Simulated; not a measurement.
# ZnP2O6 (C2/c): Zn_i (4-fold void), q = +1

Aim: the structure, spin and electronic states of Zn_i (4-fold void) in ZnP2O6 (C2/c) with charge +1. The model is a cell of 72 host atoms with 1 Zn put in.

Main program and level: unnamed code; plane-wave PAW DFT, PBEsol; relaxation and single points of a defect supercell at fixed charge in a uniform background.

### Step 1. The starting structure

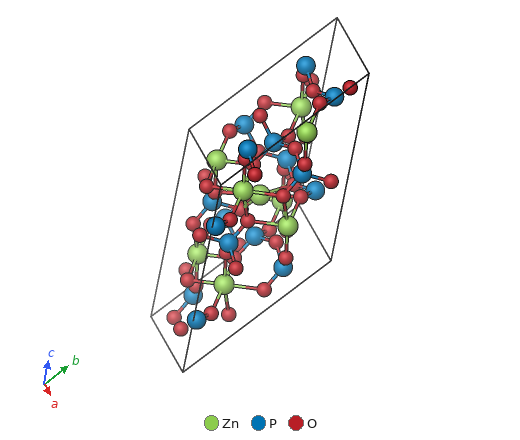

The starting structure, seen slightly off an axis (zinc green, phosphorus blue, oxygen red). Bonds to atoms that aren't drawn are left out.

The cell holds 73 atoms: 9 Zn, 16 P and 48 O. Cell: a = 10.196 Å, b = 9.464 Å, c = 13.214 Å, α = 50.2°, β = 61.9°, γ = 84.4°. It derives from ZnP2O6 (space group C2/c). Nearest the centre at fractional (0.968, 0.282, 0.218): Zn73 at 0.00 Å, O63 at 2.28 Å, O59 at 2.28 Å, O35 at 2.29 Å, O37 at 2.29 Å, O47 at 2.57 Å, O41 at 2.57 Å, P19 at 2.82 Å. The cell carries charge +1.

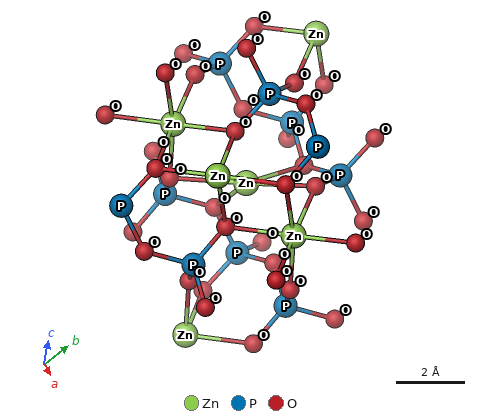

The atoms within 5 Å of the centre.

Known beforehand: the electronic dielectric constant, (2.92, 3.00, 2.95), and the static one, principal values (6.01, 7.97, 7.97), from a response run on this crystal (DFPT, PBEsol) at that run's own cell.

The cell's shortest repeat is 9.5 Å.

The run is spin-polarised, with the moment locked to 1 μB.

### Step 2. Relaxing the atoms, PBEsol

Each atom starts 0.05 Å or so off its site in a random direction: a symmetric start keeps its symmetry, and would miss off-centre moves and Jahn–Teller distortions. Forces are taken at one point at (¼, ¼, ¼). The cell holds 1 electron fewer than the neutral one, with a uniform background that keeps it neutral on the whole. The electron count is odd, so at least one spin is unpaired; this run locks the moment at 1 μB.

Contents of qp1_M1.relax/input.yaml:

```yaml
crystal:
  lattice:
    - [-1.57311879, 8.88955154, 4.73855647]
    - [8.20324943, 0.0, 4.7203215]
    - [9.77636822, 8.88955154, -0.01823498]
  atoms:
    - { symbol: Zn, position: [0.18413438, 0.06586562, 0.43413438] }
    - { symbol: Zn, position: [0.18413438, 0.06586562, 0.93413438] }
    - { symbol: Zn, position: [0.68413438, 0.56586562, 0.43413438] }
    - { symbol: Zn, position: [0.68413438, 0.56586562, 0.93413438] }
    - { symbol: Zn, position: [0.31586562, 0.43413438, 0.06586562] }
    - { symbol: Zn, position: [0.31586562, 0.43413438, 0.56586562] }
    - { symbol: Zn, position: [0.81586562, 0.93413438, 0.06586562] }
    - { symbol: Zn, position: [0.81586562, 0.93413438, 0.56586562] }
    - { symbol: P, position: [0.21996012, 0.02428816, 0.1899619] }
    - { symbol: P, position: [0.21996012, 0.02428816, 0.6899619] }
    - { symbol: P, position: [0.71996012, 0.52428816, 0.1899619] }
    - { symbol: P, position: [0.71996012, 0.52428816, 0.6899619] }
    - { symbol: P, position: [0.4399619, 0.81578982, 0.46996012] }
    - { symbol: P, position: [0.4399619, 0.81578982, 0.96996012] }
    - { symbol: P, position: [0.9399619, 0.31578982, 0.46996012] }
    - { symbol: P, position: [0.9399619, 0.31578982, 0.96996012] }
    - { symbol: P, position: [0.28003988, 0.47571184, 0.3100381] }
    - { symbol: P, position: [0.28003988, 0.47571184, 0.8100381] }
    - { symbol: P, position: [0.78003988, 0.97571184, 0.3100381] }
    - { symbol: P, position: [0.78003988, 0.97571184, 0.8100381] }
    - { symbol: P, position: [0.0600381, 0.68421018, 0.03003988] }
    - { symbol: P, position: [0.0600381, 0.68421018, 0.53003988] }
    - { symbol: P, position: [0.5600381, 0.18421018, 0.03003988] }
    - { symbol: P, position: [0.5600381, 0.18421018, 0.53003988] }
    - { symbol: O, position: [0.14922367, 0.0433204, 0.10707653] }
    - { symbol: O, position: [0.14922367, 0.0433204, 0.60707653] }
    - { symbol: O, position: [0.64922367, 0.5433204, 0.10707653] }
    - { symbol: O, position: [0.64922367, 0.5433204, 0.60707653] }
    - { symbol: O, position: [0.35707653, 0.95037941, 0.39922367] }
    - { symbol: O, position: [0.35707653, 0.95037941, 0.89922367] }
    - { symbol: O, position: [0.85707653, 0.45037941, 0.39922367] }
    - { symbol: O, position: [0.85707653, 0.45037941, 0.89922367] }
    - { symbol: O, position: [0.35077633, 0.4566796, 0.39292347] }
    - { symbol: O, position: [0.35077633, 0.4566796, 0.89292347] }
    - { symbol: O, position: [0.85077633, 0.9566796, 0.39292347] }
    - { symbol: O, position: [0.85077633, 0.9566796, 0.89292347] }
    - { symbol: O, position: [0.14292347, 0.54962059, 0.10077633] }
    - { symbol: O, position: [0.14292347, 0.54962059, 0.60077633] }
    - { symbol: O, position: [0.64292347, 0.04962059, 0.10077633] }
    - { symbol: O, position: [0.64292347, 0.04962059, 0.60077633] }
    - { symbol: O, position: [0.19737734, 0.14712822, 0.22947684] }
    - { symbol: O, position: [0.19737734, 0.14712822, 0.72947684] }
    - { symbol: O, position: [0.69737734, 0.64712822, 0.22947684] }
    - { symbol: O, position: [0.69737734, 0.64712822, 0.72947684] }
    - { symbol: O, position: [0.47947684, 0.6760176, 0.44737734] }
    - { symbol: O, position: [0.47947684, 0.6760176, 0.94737734] }
    - { symbol: O, position: [0.97947684, 0.1760176, 0.44737734] }
    - { symbol: O, position: [0.97947684, 0.1760176, 0.94737734] }
    - { symbol: O, position: [0.09663666, 0.44198595, 0.40989306] }
    - { symbol: O, position: [0.09663666, 0.44198595, 0.90989306] }
    - { symbol: O, position: [0.59663666, 0.94198595, 0.40989306] }
    - { symbol: O, position: [0.59663666, 0.94198595, 0.90989306] }
    - { symbol: O, position: [0.15989306, 0.80148433, 0.34663666] }
    - { symbol: O, position: [0.15989306, 0.80148433, 0.84663666] }
    - { symbol: O, position: [0.65989306, 0.30148433, 0.34663666] }
    - { symbol: O, position: [0.65989306, 0.30148433, 0.84663666] }
    - { symbol: O, position: [0.40336334, 0.05801405, 0.09010694] }
    - { symbol: O, position: [0.40336334, 0.05801405, 0.59010694] }
    - { symbol: O, position: [0.90336334, 0.55801405, 0.09010694] }
    - { symbol: O, position: [0.90336334, 0.55801405, 0.59010694] }
    - { symbol: O, position: [0.34010694, 0.69851567, 0.15336334] }
    - { symbol: O, position: [0.34010694, 0.69851567, 0.65336334] }
    - { symbol: O, position: [0.84010694, 0.19851567, 0.15336334] }
    - { symbol: O, position: [0.84010694, 0.19851567, 0.65336334] }
    - { symbol: O, position: [0.02052316, 0.8239824, 0.05262266] }
    - { symbol: O, position: [0.02052316, 0.8239824, 0.55262266] }
    - { symbol: O, position: [0.52052316, 0.3239824, 0.05262266] }
    - { symbol: O, position: [0.52052316, 0.3239824, 0.55262266] }
    - { symbol: O, position: [0.30262266, 0.35287178, 0.27052316] }
    - { symbol: O, position: [0.30262266, 0.35287178, 0.77052316] }
    - { symbol: O, position: [0.80262266, 0.85287178, 0.27052316] }
    - { symbol: O, position: [0.80262266, 0.85287178, 0.77052316] }
    - { symbol: Zn, position: [0.968488, 0.281512, 0.218488] }
  host:
    repeats: [1, 1, 1]
    atoms:
      - { symbol: Zn, position: [0.18413438, 0.06586562, 0.43413438] }
      - { symbol: Zn, position: [0.18413438, 0.06586562, 0.93413438] }
      # ... 70 more atoms of the perfect host
total_charge: 1
basis:
  ecutwfc: 420
  xc_grid: 2
hamiltonian:
  xc: pbesol
kpoints:
  mp_grid: { grid: [1, 1, 1], shift: [0.25, 0.25, 0.25] }
magnetization:
  spin_polarized: true
  initial_magnetization: 1
  spin_locking: { lock_magnetization: hard }
scf:
  occupations: { method: fixed }
  max_iter: 100
output:
  forces: true
  charged_corrections:
    epsilon: [2.92, 3.0, 2.95]
    static_epsilon: [[6.07, 0.0, -0.33], [0.0, 7.97, 0.0], [-0.33, 0.0, 7.91]]
    defect_position: [0.968488, 0.281512, 0.218488]
relax:
  f_tol: 0.02
  max_steps: 80
  random_displacement: { amplitude: 0.05, seed: 284 }
checkpoint:
  write: "../qp1_M1.relax.run"
  compress: false
  write_wavefunctions: true
  write_every: 100000
```

Command:

```bash
> dft run input.yaml --threads 4 --pin off --max-ram 7536MiB --backend cpu --events-out ev --progress --plain --runs-dir out
```

Numbers of over 12 decimals in the logs are rounded to 6 here.

What it wrote:

```text
[... repeated set-up lines and file paths are left out, and long positions are rounded to six places ...]
Engine: dft, x86_64-unknown-linux-gnu
Pseudopotentials: kind: paw
Pseudopotential: Zn, paw, valence charge 12, recommended cutoff 420 eV (normal), Zn.paw
Pseudopotential: P, paw, valence charge 5, recommended cutoff 420 eV (normal), P.paw
Pseudopotential: O, paw, valence charge 6, recommended cutoff 420 eV (normal), O.paw
Functional definition: PBEsol
  exchange = pbesol_x
  correlation = pbesol_c
Crystal: 73 atoms, lattice volume = 823.122 Å³
Basis set: ecut = 420 eV, 16069 PW (Γ), exchange–correlation on 144×128×180 points (8 copies of the dense FFT grid, shifted against one another)
Bands: 311, of which v1, the nominal top of the filled ones, is band 238 counted from 1 (237 counted from 0)
Symmetry: 1 space group operations
k-points: 1
Non-local potential: Zn, projectors of the file, l = 0: 2, l = 1: 2, l = 2: 3, l = 3: 1
Non-local potential: P, projectors of the file, l = 0: 2, l = 1: 2, l = 2: 2
Non-local potential: O, projectors of the file, l = 0: 2, l = 1: 2, l = 2: 1
PAW form: soft (Blöchl's): semilocal exchange-correlation on the pseudo side does not see the compensation charge
PAW frozen core: Zn, regenerated for the run's functional, and the local potential with it (the file was generated under x = pbe(κ = 0.804, μ = 0.219515), c = pbe(β = 0.066725))
PAW frozen core: P, regenerated for the run's functional, and the local potential with it (the file was generated under x = pbe(κ = 0.804, μ = 0.219515), c = pbe(β = 0.066725))
PAW frozen core: O, regenerated for the run's functional, and the local potential with it (the file was generated under x = pbe(κ = 0.804, μ = 0.219515), c = pbe(β = 0.066725))
PAW one-centre angular grid: Zn, 590 points (default); XC on 64 Gauss nodes
PAW one-centre angular grid: P, 110 points (default); XC on 64 Gauss nodes
PAW one-centre angular grid: O, 110 points (default); XC on 64 Gauss nodes
Initial density: superposition of atomic densities (chi_scale 0.1, normalization cell, long waves kept (reshape's long-wave potential 0.80 eV rms))
Starting moments: Σ|m| = 1 μB on 73 of 73 sites
Initial wavefunctions: pseudopotential atomic-orbital guess
Functional: x = pbesol(κ = 0.804, μ = 0.123457), c = pbesol(β = 0.046)
SCF iter   1: F=—  HF=-68363.718973 eV  |F-HF|=—  |Δ(HF+E_count)|=         —  Δρ=6.62e-2 (↑6.51e-2 ↓6.62e-2)  dr2=1.34e2  dr2_m=1.11e-1  M=1.000 μB ∫|m|=1.054 μB  β_m=0.30  ethr=3.10e-3  ⟨swp⟩=5.0  Hψ=2174  notcnv=0  defer=132
preconditioner: auto → Resta (q_TF=auto, 2.489 Å⁻¹)  ε∞=3.6  [insulator: Δε(μ)=1.497 eV  Ē_g=17.549 eV  n_scr=208 (ndim 8)  ℏωp=28.2 eV  f_vac=0.058  ε∞_Penn≈3.6]
spin=Collinear: Resta preconditioning applied to the charge; magnetization (m = ρ↑ − ρ↓) channel mixes plain (no charge-response kernel on spin).
SCF iter   2: F=—  HF=-68332.410241 eV  |F-HF|=—  |Δ(HF+E_count)|=    3.13e1  Δρ=3.60e-2 (↑3.54e-2 ↓3.60e-2)  dr2=4.28e1  dr2_m=5.40e-2  M=1.000 μB ∫|m|=1.054 μB  β_m=0.45  ethr=3.10e-3  ⟨swp⟩=3.0  Hψ=1106  notcnv=0  defer=143
SCF iter   3: F=—  HF=-68319.141565 eV  |F-HF|=—  |Δ(HF+E_count)|=    1.33e1  Δρ=1.22e-2 (↑1.21e-2 ↓1.22e-2)  dr2=4.22e0  dr2_m=7.63e-3  M=1.000 μB ∫|m|=1.066 μB  β_m=0.59  ethr=3.10e-3  ⟨swp⟩=4.0  Hψ=1641  notcnv=0  defer=142
SCF iter   4: F=—  HF=-68317.863931 eV  |F-HF|=—  |Δ(HF+E_count)|=    1.28e0  Δρ=3.40e-3 (↑3.40e-3 ↓3.27e-3)  dr2=2.61e-1  dr2_m=7.36e-4  M=1.000 μB ∫|m|=1.084 μB  β_m=0.71  ethr=8.89e-4  ⟨swp⟩=3.5  Hψ=921  notcnv=0  defer=143
SCF iter   5: F=—  HF=-68317.942098 eV  |F-HF|=—  |Δ(HF+E_count)|=   7.82e-2  Δρ=1.36e-3 (↑1.36e-3 ↓1.33e-3)  dr2=5.36e-2  dr2_m=4.72e-5  M=1.000 μB ∫|m|=1.081 μB  β_m=0.68  ethr=5.49e-5  ⟨swp⟩=3.5  Hψ=1009  notcnv=0  defer=143
SCF iter   6: F=—  HF=-68317.930419 eV  |F-HF|=—  |Δ(HF+E_count)|=   1.17e-2  Δρ=5.19e-4 (↑4.96e-4 ↓5.19e-4)  dr2=7.81e-3  dr2_m=3.13e-6  M=1.000 μB ∫|m|=1.082 μB  β_m=0.76  ethr=1.13e-5  ⟨swp⟩=4.0  Hψ=1074  notcnv=0  defer=143
SCF iter   7: F=—  HF=-68317.932888 eV  |F-HF|=—  |Δ(HF+E_count)|=   2.47e-3  Δρ=2.96e-4 (↑2.96e-4 ↓2.87e-4)  dr2=2.19e-3  dr2_m=1.06e-6  M=1.000 μB ∫|m|=1.082 μB  β_m=0.71  ethr=1.64e-6  ⟨swp⟩=3.0  Hψ=979  notcnv=0  defer=143
SCF iter   8: F=—  HF=-68317.933400 eV  |F-HF|=—  |Δ(HF+E_count)|=   5.12e-4  Δρ=1.12e-4 (↑1.11e-4 ↓1.12e-4)  dr2=3.65e-4  dr2_m=1.65e-7  M=1.000 μB ∫|m|=1.082 μB  β_m=0.80  ethr=4.61e-7  ⟨swp⟩=2.0  Hψ=1115  notcnv=0  defer=143
SCF iter   9: F=—  HF=-68317.933766 eV  |F-HF|=—  |Δ(HF+E_count)|=   3.66e-4  Δρ=5.13e-5 (↑5.13e-5 ↓5.10e-5)  dr2=7.18e-5  dr2_m=5.65e-8  M=1.000 μB ∫|m|=1.082 μB  β_m=0.73  ethr=7.68e-8  ⟨swp⟩=3.0  Hψ=971  notcnv=0  defer=143
SCF iter  10: F=—  HF=-68317.933803 eV  |F-HF|=—  |Δ(HF+E_count)|=   3.71e-5  Δρ=2.42e-5 (↑2.37e-5 ↓2.42e-5)  dr2=1.64e-5  dr2_m=1.10e-8  M=1.000 μB ∫|m|=1.082 μB  β_m=0.66  ethr=1.51e-8  ⟨swp⟩=3.0  Hψ=1012  notcnv=0  defer=143
SCF iter  11: F=-68317.933816 eV  HF=-68317.933812 eV  |F-HF|=4.29e-6  |Δ(HF+E_count)|=   9.07e-6  Δρ=7.45e-6 (↑7.03e-6 ↓7.45e-6)  dr2=2.21e-6  dr2_m=3.95e-9  M=1.000 μB ∫|m|=1.082 μB  ethr=2.11e-9  ⟨swp⟩=4.5  Hψ=1811  notcnv=0
SCF 1 converged in 11 iterations: F = -68317.933816 eV  dr2 = 2.21e-6
[...]
relax step   4: F+E_penalty+E_count = -68321.72962787 eV  Δ(F+E_penalty+E_count) = -2.020e-1 eV  max|allowed force component| = 3.513e-1 eV/Å  Δτ_max = 0.2000 Å  (7 SCF iters, dr2 threshold 2.67e-5 eV, accepted)
relax step   5: F+E_penalty+E_count = -68321.65648645 eV  Δ(F+E_penalty+E_count) = +7.314e-2 eV  max|allowed force component| = 3.530e-1 eV/Å  Δτ_max = 0.1133 Å  (8 SCF iters, dr2 threshold 7.71e-6 eV, rejected (line search))
relax step   6: F+E_penalty+E_count = -68321.79112188 eV  Δ(F+E_penalty+E_count) = -6.149e-2 eV  max|allowed force component| = 1.131e-1 eV/Å  Δτ_max = 0.0566 Å  (10 SCF iters, accepted)
relax step   7: F+E_penalty+E_count = -68321.79681676 eV  Δ(F+E_penalty+E_count) = -5.695e-3 eV  max|allowed force component| = 2.442e-2 eV/Å  Δτ_max = 0.0266 Å  (7 SCF iters, dr2 threshold 1.33e-6 eV, accepted)
[...]
relax step   8: F+E_penalty+E_count = -68321.79733002 eV  Δ(F+E_penalty+E_count) = -5.133e-4 eV  max|allowed force component| = 5.457e-3 eV/Å  Δτ_max = 0.0098 Å  (7 SCF iters, accepted)
NSCF: frozen V_eff on 1 k-points
the band table was solved once a step of the walk had ended and its energy, with any forces and stress, was formed, with the checks that follow a solve (2930 applications of the Hamiltonian). They found nothing against the state; [...]
SCF converged after 7 iterations
Stability checked in part: among states of this total moment the steps that led to this state did not find it unstable. No probe was made; neither looks for a lower state of another moment (fixed_total_moment; see scf.lower_state_search)
Magnetization: 1.0000 μB (238.0000 up, 237.0000 down)
Absolute magnetization: 1.0547 μB (∫|ρ↑−ρ↓|, with the PAW one-centre terms)
Spin contamination: 0.0017 ħ² per cell (⟨S²⟩ above its minimum at these occupations)
Per-site moments (μB) at R_I (Å): [(0.00104494, 0.809070), (0.000406162, 0.825434), (0.000402333, 0.825177), [... 70 left out ...]
Free energy (F): -68321.797330 eV
Harris-Foulkes:  -68321.797330 eV  (|F-HF|=4.76e-9)
Internal energy: -68321.797330 eV  (E = F + TS)
E sigma→0 (E₀):  -68321.797330 eV
Fermi energy:    8.460456 (↑ 8.460456, ↓ 4.591327) eV
--- Per-component energies (eV) ---
  E_band       = -1014.082043
  E_kinetic    = 10919.283451
  E_local      = -39698.595118  (includes V_loc(G=0)·N_el)
  E_nonlocal   = 8423.687263
  E_hartree    = 15413.373038
  E_xc         = -5701.879895
  E_vxc        = -5942.173602  (∫ρ·V_xc dr)
  E_paw        = -32386.858651  (= ΣΔE_a)
  E_vpaw       = -5543.147431  (= ΣTr[D̂ρ^β])
  E_aug_tail   = 0.116450  (compensation charges beyond the density's cutoff)
  E_ewald      = -25300.531419
  E_core_change = 9.607551  (= ΣΔE_core)
  E_smearing   = -0.000000  (= −TS)
  E_closure    = -0.000000  (closes the sum)
  E_deformation_potential = 13.087807  (in the stress; not in F)
  Σ components = -68321.797330   (vs F -68321.797330, Δ=0.00e0)
--- Forces (eV/Å), atoms counted from 1 ---
  atom   1  Zn    -0.00147666    -0.00031754    -0.00032356
  atom   2  Zn     0.00073126     0.00194514    -0.00081110
  [... 16 atoms left out ...]
  atom  19  P      0.00193076    -0.00318240     0.00010700
  [... 1 atom left out ...]
  atom  21  P     -0.00138554    -0.00289957     0.00063751
  [... 13 atoms left out ...]
  atom  35  O      0.00306545     0.00199499     0.00231750
  [... 1 atom left out ...]
  atom  37  O     -0.00263477     0.00291196    -0.00412744
  [... 3 atoms left out ...]
  atom  41  O     -0.00231053    -0.00074717    -0.00210116
  [... 5 atoms left out ...]
  atom  47  O      0.00068358    -0.00144440    -0.00057928
  [... 7 atoms left out ...]
  atom  55  O     -0.00021301    -0.00141569     0.00130201
  [... 3 atoms left out ...]
  atom  59  O      0.00218320    -0.00368763     0.00200009
  [... 3 atoms left out ...]
  atom  63  O     -0.00272880    -0.00182819    -0.00003765
  [... 9 atoms left out ...]
  atom  73  Zn     0.00135862     0.00082989     0.00240222
  max |Σ_I F_I| component: 2.44e-5 eV/Å
--- Charged-cell corrections in eV (Makov–Payne, q = +1.000 e, ε = [[6.070, 0.000, -0.330], [0.000, 7.970, 0.000], [-0.330, 0.000, 7.910]]) ---
  F (periodic)     = -68321.797330  (uncorrected; the corrections below are reported, never added to it)
  E_corr1          = +0.301573  (monopole, q²α_M/2ε̄L, of the cell on which ε is isotropic)
  F Makov-Payne    = -68321.495757  (F + E_corr1; no measured alignment; for a localised charge, not one spread in a band: unchecked)
  no potential alignment in this run, which stands beside a crystal: run the host's input off dft write-host-input, and read the two finished runs by dft place-levels (neither reads a slab, a wire or a sheet, whose cell leaves a vacuum)
--- Band table (eV) ---
  k-point 0 ↑: bands = ["-17.0650", "-16.9852", "-16.9385", "-16.8720", [... 303 left out ...] "15.6847", "15.7420", "15.8292", "15.8591"]
  k-point 0 ↓: bands = ["-17.0577", "-16.9777", "-16.9310", "-16.8642", [... 303 left out ...] "15.7146", "15.7672", "15.8540", "15.8967"]
--- Relaxed structure (8 steps of the walk, 7 accepted, 0 SCFs on fresh bases) ---
  F+E_penalty+E_count = -68321.79733002 eV   max|allowed force component| = 5.457e-3 eV/Å
  atoms:
    - { symbol: Zn, position: [0.188203, 0.061611, 0.439005] }
    - { symbol: Zn, position: [0.186426, 0.069947, 0.930526] }
    [... 16 atoms left out ...]
    - { symbol: P, position: [0.773782, 0.973150, 0.310798] }
    [... 1 atom left out ...]
    - { symbol: P, position: [0.059987, 0.692552, 0.024650] }
    [... 13 atoms left out ...]
    - { symbol: O, position: [0.846584, 0.959742, 0.392314] }
    [... 1 atom left out ...]
    - { symbol: O, position: [0.141185, 0.551283, 0.097661] }
    [... 3 atoms left out ...]
    - { symbol: O, position: [0.197249, 0.147948, 0.227434] }
    [... 5 atoms left out ...]
    - { symbol: O, position: [0.976456, 0.177456, 0.448367] }
    [... 7 atoms left out ...]
    - { symbol: O, position: [0.663104, 0.304773, 0.344404] }
    [... 3 atoms left out ...]
    - { symbol: O, position: [0.902386, 0.568820, 0.083369] }
    [... 3 atoms left out ...]
    - { symbol: O, position: [0.832416, 0.195761, 0.153271] }
    [... 9 atoms left out ...]
    - { symbol: Zn, position: [0.996786, 0.252648, 0.247981] }
```

The job ended after 3.3 min (4 threads of Intel Xeon Platinum 8259CL at 2.50GHz (Skylake/Cascade Lake), shared host; peak memory 3.1 GiB).

(Continued in part 2 of 2.)

[Logs are printed without paths, hosts, clocks, repeated set-up lines and the standing remarks that a program may print on its own settings, such as how far it seeks lower states.]

[Hosts, paths, dates, database ids (printed as entryN), source tags and the programs' standing remarks are cut or masked in the printed files.]

[A defect's name tells the site on which it was built; relaxed atoms can leave that site.]

[For some hosts the program warned that the k-mesh of the response run may be too coarse for force constants and the static dielectric constant; such warnings are not shown here.]
